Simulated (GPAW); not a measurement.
# Dielectric function and optical constants of Be

Aim: the dielectric function of Be, and the optical constants that follow from it.

Program: GPAW 26.7.0. Level of theory: DFT, PBE, plane-wave PAW (GPAW data sets), scalar-relativistic, RPA, optical limit. Results are calculated unless marked as measured.

**1. The starting structure**

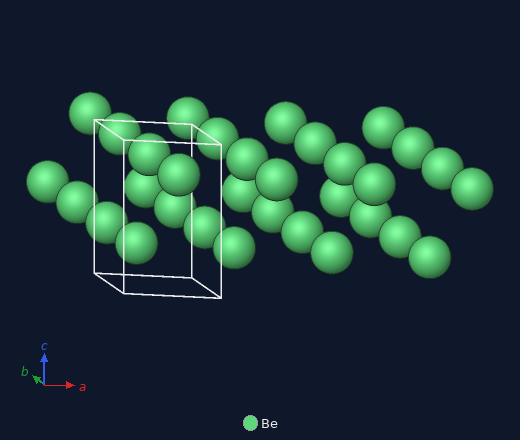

Start, viewed slightly off an axis; beryllium green. 4×4×1 cells are drawn.

As a file:

```cif
data_structure
_symmetry_space_group_name_H-M 'P 1'
_symmetry_Int_Tables_number 1
_cell_length_a 2.2853
_cell_length_b 2.2853
_cell_length_c 3.5842
_cell_angle_alpha 90.000
_cell_angle_beta 90.000
_cell_angle_gamma 120.000
_cell_volume 16.21
loop_
_atom_site_label
_atom_site_type_symbol
_atom_site_fract_x
_atom_site_fract_y
_atom_site_fract_z
_atom_site_occupancy
Be1 Be 0.66667 0.33333 0.75000 1
Be2 Be 0.33333 0.66667 0.25000 1
```

**2. Bands for the response**

At the fixed density, many empty bands are solved on the mesh of the response, since the spectrum sums over them.

This step: DFT, PBE, plane-wave PAW (GPAW data sets), scalar-relativistic, bands at fixed density (GPAW 26.7.0).

The input, nscf.py:

```python
from ase.dft.bandgap import bandgap
from gpaw import GPAW, FermiDirac

calc = GPAW('gs.gpw').fixed_density(kpts={'size': (24, 24, 12), 'gamma': True}, nbands=23, convergence={'bands': 17},
                                    occupations=FermiDirac(0.05), txt='nscf.txt')
print('gap (eV)', bandgap(calc, output=None)[0])
print('direct gap (eV)', bandgap(calc, direct=True, output=None)[0])
print('top band over the Fermi level (eV)', min(calc.get_eigenvalues(kpt=k)[16] for k in range(len(calc.get_ibz_k_points()))) - calc.get_fermi_level())
calc.write('full.gpw', mode='all')
```

Command:

```sh
> OMP_NUM_THREADS=1 python nscf.py
```

Numbers of over 12 decimals in the logs are rounded to 6 here.

Log:

```text
Diagonalizing LCAO Hamiltonian
Converting LCAO to pw mode
convergence criteria:
- Maximum integral of absolute [eigenst]ate change: 4e-08 eV^2 / valence electron
maximum number of iterations: 150

SCF iterations
|iter     |      energy | eigst |  dens |
|iter:   1||             | +3.37 |       |
|iter:   2||             | +1.65 |       |
|iter:   3||             | -0.85 |       |
|iter:   4||             | -2.71 |       |
|iter:   5||             | -4.77 |       |
|iter:   6||             | -6.34 |       |
|iter:   7||             | -7.20 |       |
|iter:   8||             | -7.91c|       |
SCF steps: 8
  __  _  _
 | _ |_)|_||  |
 |__||  | ||/\| - 26.7.0

Versions:
  Python: 3.12.14
  ASE:    3.29.0
  Numpy:  2.5.5
  Scipy:  1.18.1
  Libxc:  7.0.0

Input parameters:
  mode=PW(ecut=500.0),
  convergence={'bands': 17},
  gpts=array([12, 12, 20]),
  kpts=MonkhorstPack(size=(24, 24, 12), gamma=True),
  maxiter=150,
  nbands=23,
  occupations=Occupations(name='fermi-dirac', width=0.05, fixmagmom=False),
  parallel={},
  xc=XC(name='PBE')

--- standard output ---
gap (eV) 0.0
direct gap (eV) 0.0
top band over the Fermi level (eV) 33.611766
```

The job ended after 66 s (1 thread of Arm Neoverse V2, shared host; peak memory 0.26 GiB).

**3. Dielectric function, RPA**

Transitions between filled and empty bands, summed over the zone, give the optical response, so mesh, band count and broadening shape it.

The induced potential is part of this response.

This step: DFT, PBE, plane-wave PAW (GPAW data sets), scalar-relativistic, RPA, optical limit (GPAW 26.7.0).

The input, df.py:

```python
from gpaw.response.df import DielectricFunction

df = DielectricFunction('full.gpw', frequencies={'type': 'nonlinear', 'domega0': 0.03, 'omega2': 8},
                        ecut=50,
                        eta=0.15,
                        nbands=17,
                        rate=0.05,
                        txt='df.txt')
for direction in ['x', 'z']:
    df.get_dielectric_function(xc='RPA', direction=direction, filename=f'df_{direction}.csv')
```

Command:

```sh
> OMP_NUM_THREADS=1 python df.py
```

Log:

```text
Using integrator: PointIntegrator
NonLinearFrequencyDescriptor(from 0.000 to 59.990 eV, 488 points)
Nonperiodic BCs:  [False False False]
Using integrator: PointIntegrator
NonLinearFrequencyDescriptor(from 0.000 to 59.990 eV, 488 points)
Nonperiodic BCs:  [False False False]
Using integrator: PointIntegrator

Calculating chi0 body with:
    Ground state adapter containing:
    Number of spins: 1
    Number of kpoints: 6912
    Number of irreducible kpoints: 667
    Number of completely occupied states: 1
    Number of partially occupied states: 4

    Linear response parametrization:
    q_c: [0.0, 0.0, 0.0]
    Number of frequency points: 488
    Planewave cutoff: 50.0
    Number of bands: 17
    Number of planewaves: 11
    Broadening (eta): 0.15

Integrating chi0 body.

Symmetries of q_c:
    Direct symmetries (Uq -> q): 12
    Indirect symmetries (TUq -> q): 0
In total 12 allowed symmetries.

667 groups of equivalent kpoints. 90.350116% reduction.

Integral kind: spectral function

Calculating chi0 optical extensions with:
    Ground state adapter containing:
    Number of spins: 1
    Number of kpoints: 6912
    Number of irreducible kpoints: 667
    Number of completely occupied states: 1
    Number of partially occupied states: 4

    Linear response parametrization:
    Number of frequency points: 488
    Planewave cutoff: 50.0
    Number of bands: 17
    Number of planewaves: 11
    Broadening (eta): 0.15
Integrating chi0 head and wings.

Symmetries of q_c:
    Direct symmetries (Uq -> q): 12
    Indirect symmetries (TUq -> q): 0
In total 12 allowed symmetries.

667 groups of equivalent kpoints. 90.350116% reduction.

Integral kind: spectral function wings

Calculating drude chi0 with:
    Number of frequency points:488
    Plasma frequency decay rate: 0.05 eV

    Ground state adapter containing:
    Number of spins: 1
    Number of kpoints: 6912
    Number of irreducible kpoints: 667
    Number of completely occupied states: 1
    Number of partially occupied states: 4

Symmetries of q_c:
    Direct symmetries (Uq -> q): 12
    Indirect symmetries (TUq -> q): 0
In total 12 allowed symmetries.

667 groups of equivalent kpoints. 90.350116% reduction.

Integral kind: intraband
Plasma frequency:
[[4.36-0.j 0.  -0.j 0.  +0.j]
 [0.  -0.j 4.36-0.j 0.  +0.j]
 [0.  +0.j 0.  +0.j 1.91+0.j]]
```

Elapsed: 12 s, on 1 thread; peak memory 0.15 GiB.

Some rows of df_x.csv (energy; Re and Im without local fields; Re and Im with them):

```text
0.000000, 7612.871202, -0.000000, 7612.836630, -0.000000
0.460735, -66.888836, 19.497264, -66.927963, 19.493639
0.943989, 1.412231, 4.406321, 1.349144, 4.384337
1.451455, 14.189753, 9.405366, 14.188521, 9.334902
1.984998, 22.543272, 18.582142, 22.526666, 18.516934
2.546682, 3.599410, 19.051586, 3.677757, 19.040675
3.138794, 7.532166, 13.529846, 7.570517, 13.539485
3.763875, 2.185982, 16.275930, 2.269198, 16.315870
4.424758, -2.063068, 17.371956, -2.064830, 17.434941
5.124608, -8.674298, 11.404490, -8.704213, 11.436055
5.866977, -6.152216, 7.576788, -6.180602, 7.554897
6.655862, -4.952866, 4.645084, -4.959087, 4.650312
7.495775, -4.262915, 3.657149, -4.273984, 3.645609
8.391833, -3.628699, 2.381608, -3.633076, 2.374780
9.349861, -2.466610, 1.525620, -2.468113, 1.520017
10.376517, -1.821274, 1.056559, -1.820241, 1.054477
11.479449, -1.191290, 0.780670, -1.192061, 0.776610
12.667487, -0.778327, 0.639447, -0.777808, 0.634216
13.950874, -0.480441, 0.530230, -0.474726, 0.525789
```

The Im ε has structure finer than the step of the table below, so its rows give means over 1 eV, whole bins alone (the curve runs from 0.305 to 14.0 eV). Peaks (eV: height): E ∥ x 2.1: 27.4, 3.5: 19.4.

Sum at mesh points, not converged in k. The Im ε by photon energy; means over each step:

| photon energy (eV) | E ∥ x | E ∥ z |
| --- | --- | --- |
| 1 | 7.37 | 37.8 |
| 2 | 18.1 | 18.9 |
| 3 | 15.9 | 16.1 |
| 4 | 17.3 | 16.7 |
| 5 | 13.5 | 14.4 |
| 6 | 6.64 | 8.13 |
| 7 | 4.15 | 4.09 |
| 8 | 2.79 | 3.49 |
| 9 | 1.69 | 1.88 |
| 10 | 1.19 | 1.57 |
| 11 | 0.863 | 1.14 |
| 12 | 0.652 | 0.625 |
| 13 | 0.547 | 0.526 |

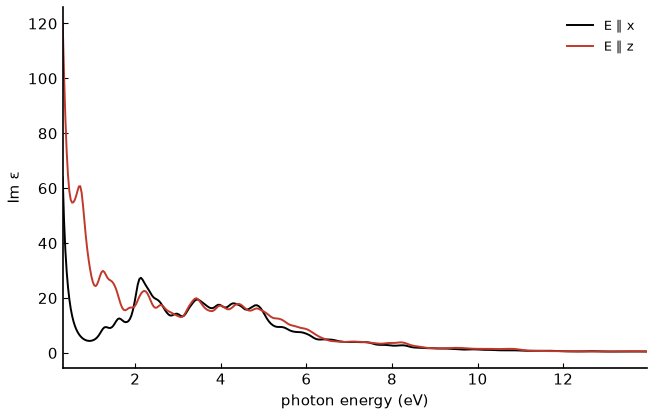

Im ε, plotted against photon energy.

Values under 1 per cm are given as 1; sum at mesh points, not converged in k. Table of absorption coefficient by photon energy:

| photon energy (eV) | E ∥ x (1/cm) | E ∥ z (1/cm) |
| --- | --- | --- |
| 1.01 | 99032 | 3.6e5 |
| 1.99 | 3.7e5 | 4.5e5 |
| 3.02 | 6.7e5 | 6.6e5 |
| 3.98 | 1.1e6 | 1.1e6 |
| 4.98 | 1.8e6 | 1.6e6 |
| 6.02 | 1.7e6 | 1.9e6 |
| 6.99 | 1.6e6 | 1.6e6 |
| 8.03 | 1.6e6 | 1.7e6 |
| 9.02 | 1.6e6 | 1.6e6 |
| 10.03 | 1.5e6 | 1.6e6 |
| 11.03 | 1.4e6 | 1.7e6 |
| 12.02 | 1.3e6 | 1.5e6 |
| 13.00 | 1.2e6 | 1.3e6 |

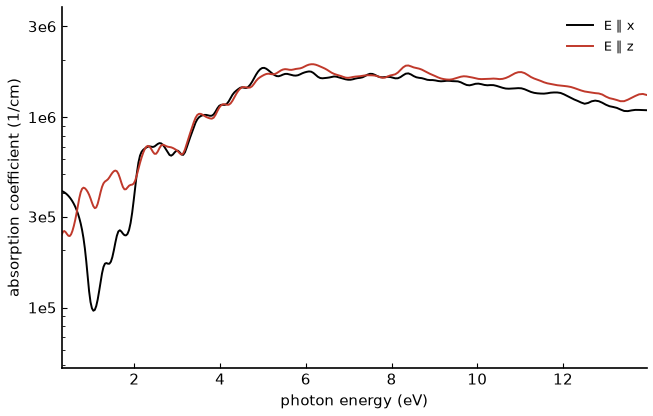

Absorption coefficient against photon energy.

The loss function −Im 1/ε at q → 0 has structure finer than the step of the table below, so its rows give means over 1 eV, whole bins alone (the curve runs from 0.305 to 14.0 eV). Peaks (eV: height): E ∥ x 0.9: 0.224; E ∥ z 13.4: 0.711.

Sum at mesh points, not converged in k. The loss function −Im 1/ε at q → 0 by energy loss; means over each step:

| energy loss (eV) | E ∥ x | E ∥ z |
| --- | --- | --- |
| 1 | 0.0592 | 0.0283 |
| 2 | 0.0325 | 0.0485 |
| 3 | 0.0560 | 0.0572 |
| 4 | 0.0571 | 0.0596 |
| 5 | 0.0595 | 0.0614 |
| 6 | 0.0810 | 0.0669 |
| 7 | 0.115 | 0.107 |
| 8 | 0.132 | 0.133 |
| 9 | 0.164 | 0.146 |
| 10 | 0.222 | 0.207 |
| 11 | 0.307 | 0.205 |
| 12 | 0.438 | 0.279 |
| 13 | 0.733 | 0.510 |

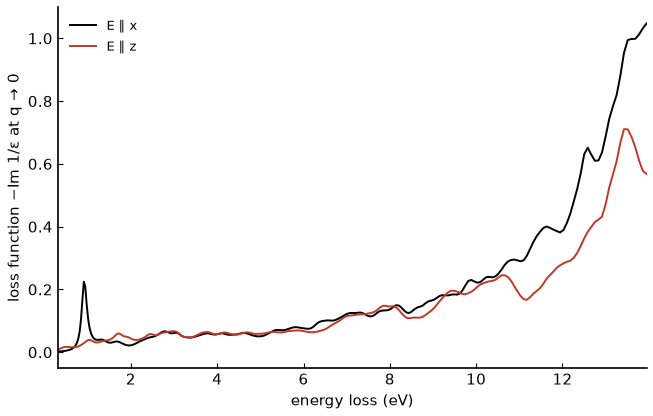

Loss function −Im 1/ε at q → 0 against energy loss.

The reflectivity at normal incidence has structure finer than the step of the table below, so its rows give means over 0.5 eV, whole bins alone (the curve runs from 0.305 to 14.0 eV). Peaks (eV: height): E ∥ x 2.13: 54.1, 6.18: 65.1, 8.45: 65.0; E ∥ z 1.28: 57.0, 2.28: 52.5, 3.47: 51.2, 6.44: 67.9, 8.77: 68.1, 11.25: 70.1.

Sum at mesh points, not converged in k. Table of reflectivity at normal incidence by photon energy; means over each step:

| photon energy (eV) | E ∥ x (%) | E ∥ z (%) |
| --- | --- | --- |
| 1.0 | 39.4 | 59.9 |
| 1.5 | 39.9 | 54.0 |
| 2.0 | 49.1 | 47.5 |
| 2.5 | 50.0 | 48.9 |
| 3.0 | 42.9 | 43.6 |
| 3.5 | 48.7 | 49.2 |
| 4.0 | 49.4 | 48.6 |
| 4.5 | 53.5 | 52.6 |
| 5.0 | 61.3 | 56.7 |
| 5.5 | 60.8 | 59.7 |
| 6.0 | 62.3 | 63.3 |
| 6.5 | 60.8 | 66.7 |
| 7.0 | 58.4 | 59.9 |
| 7.5 | 59.7 | 58.1 |
| 8.0 | 59.5 | 54.9 |
| 8.5 | 63.2 | 64.5 |
| 9.0 | 62.0 | 65.2 |
| 9.5 | 62.1 | 58.3 |
| 10.0 | 59.9 | 59.0 |
| 10.5 | 60.4 | 56.5 |
| 11.0 | 59.5 | 63.8 |
| 11.5 | 56.6 | 68.4 |
| 12.0 | 58.7 | 65.2 |
| 12.5 | 52.9 | 63.2 |
| 13.0 | 51.7 | 59.3 |
| 13.5 | 45.0 | 50.0 |

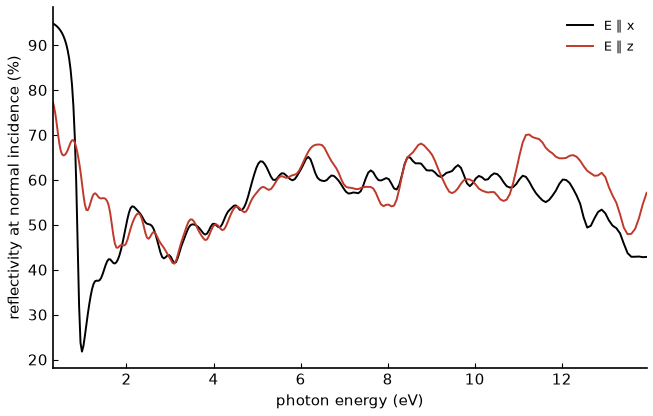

Reflectivity at normal incidence against photon energy.

The Im ε, E ∥ x has structure finer than the step of the table below, so its rows give means over 0.5 eV, whole bins alone (the curve runs from 0.305 to 14.0 eV). Peaks (eV: height): without local fields 2.13: 27.5, 3.47: 19.4; with local fields 2.13: 27.4, 3.47: 19.4.

Sum at mesh points, not converged in k. The Im ε, E ∥ x by photon energy; means over each step:

| photon energy (eV) | without local fields | with local fields |
| --- | --- | --- |
| 1.0 | 5.51 | 5.47 |
| 1.5 | 10.6 | 10.6 |
| 2.0 | 19.5 | 19.4 |
| 2.5 | 19.5 | 19.4 |
| 3.0 | 14.1 | 14.1 |
| 3.5 | 18.0 | 18.0 |
| 4.0 | 16.9 | 17.0 |
| 4.5 | 16.9 | 16.9 |
| 5.0 | 14.1 | 14.2 |
| 5.5 | 8.82 | 8.84 |
| 6.0 | 6.72 | 6.70 |
| 6.5 | 4.80 | 4.80 |
| 7.0 | 4.02 | 4.02 |
| 7.5 | 3.53 | 3.52 |
| 8.0 | 2.79 | 2.78 |
| 8.5 | 2.17 | 2.16 |
| 9.0 | 1.68 | 1.68 |
| 9.5 | 1.40 | 1.40 |
| 10.0 | 1.22 | 1.22 |
| 10.5 | 1.00 | 1.00 |
| 11.0 | 0.872 | 0.867 |
| 11.5 | 0.778 | 0.774 |
| 12.0 | 0.641 | 0.637 |
| 12.5 | 0.590 | 0.585 |
| 13.0 | 0.535 | 0.531 |
| 13.5 | 0.535 | 0.526 |

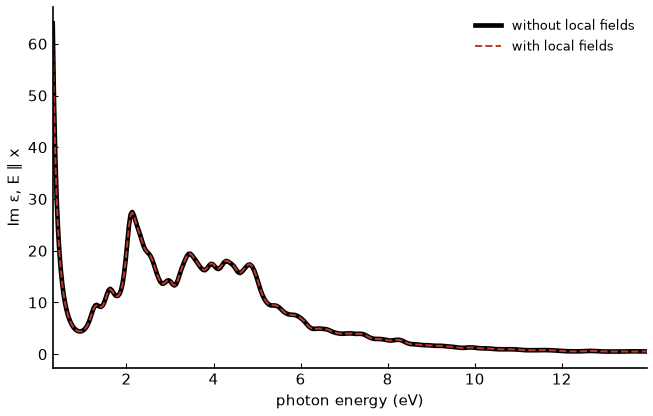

Im ε, E ∥ x, plotted against photon energy.

Optical constants at common wavelengths, from n + ik = √ε:

| wavelength (nm) | n x | k x | R (%) x | 1/α x | n z | k z | R (%) z | 1/α z |
| --- | --- | --- | --- | --- | --- | --- | --- | --- |
| 633 | 4.99 | 1.656 | 48.3 | 30 nm | 3.73 | 2.235 | 45.5 | 23 nm |
| 532 | 3.80 | 2.966 | 52.3 | 14 nm | 3.38 | 2.983 | 51.9 | 14 nm |
| 450 | 3.01 | 2.387 | 44.7 | 15 nm | 3.06 | 2.516 | 46.3 | 14 nm |
| 405 | 3.22 | 2.101 | 42.0 | 15 nm | 3.15 | 2.079 | 41.5 | 16 nm |
| 365 | 3.65 | 2.611 | 48.7 | 11 nm | 3.57 | 2.770 | 50.0 | 10 nm |
| 308 | 3.00 | 2.846 | 50.2 | 8.6 nm | 3.03 | 2.830 | 50.0 | 8.7 nm |
| 193 | 1.00 | 2.462 | 60.1 | 6.2 nm | 0.91 | 2.778 | 67.9 | 5.5 nm |

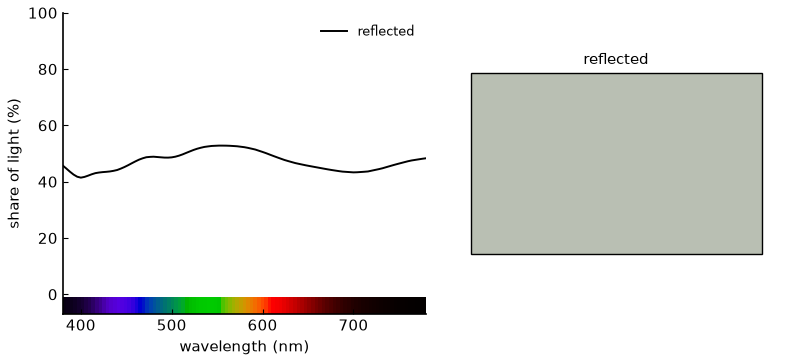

Light reflected across the visible range, with the colour that it makes of daylight (sRGB).

In reflection the computed colour is faintly yellow-green: x = 0.317, y = 0.344, luminous reflectivity 51 %.

**4. What came out**

In words: At this level (PBE, RPA) Be is a metal. The mesh is too coarse to trust the carriers' weight, the reflectivity or the colour to better than tens of per cent. In reflection the computed colour is faintly yellow-green: x = 0.317, y = 0.344, luminous reflectivity 51 %. The carriers' damping of 0.05 eV is typed, not computed; it shapes the response at the lowest energies. GPAW's carrier term has the form −ωp²/(ω + i·rate)², which damps like twice the rate and fails at low energy, so the curves leave the lowest energies out. The sum runs over mesh points 0.15 Å⁻¹ apart with no interpolation, so peaks are partly noise of the mesh, and the Drude plasma energy, a sum over the Fermi surface, isn't converged.

[Machine, clock and banner lines and Python warnings are left out of the logs.]

[Logs are printed without paths, hosts, clocks, repeated set-up lines and the standing remarks that a program may print on its own settings, such as how far it seeks lower states.]

[Hosts, paths, dates, database ids (printed as entryN), source tags and the programs' standing remarks are cut or masked in the printed files.]
